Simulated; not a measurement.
# Cs₃Bi₂Br₉ seen along its three axes

Cs₃Bi₂Br₉, trigonal, space group P3̄m1 (No. 164); a = 7.707 Å and c = 9.599 Å. The picture shows the structure after relaxing cell and atoms with PBEsol with D3(BJ) dispersion.

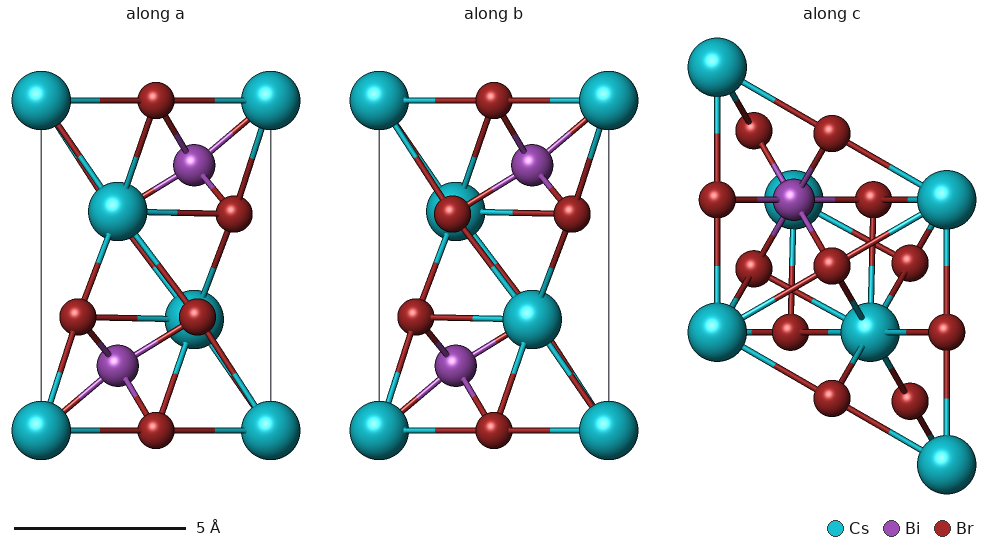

Down c the outline of the cell is a rhombus with angles of 60° and 120°, 7.71 Å on a side. The other two views show the cell's height c = 9.60 Å.

Atoms that lie behind one another merge in such a view: the 28 balls drawn show at 14 places down a, 14 places down b and 17 places down c.

The relaxed cell's volume is 9.1 % smaller than the measured one.

Measured cost: 17 s on 4 threads of Intel Xeon Platinum 8559C (Emerald Rapids), shared host (cell relaxation, PBEsol-D3(BJ), Cs3Bi2Br9, 14 atoms, k-mesh 4×4×3, cutoff 420 eV).
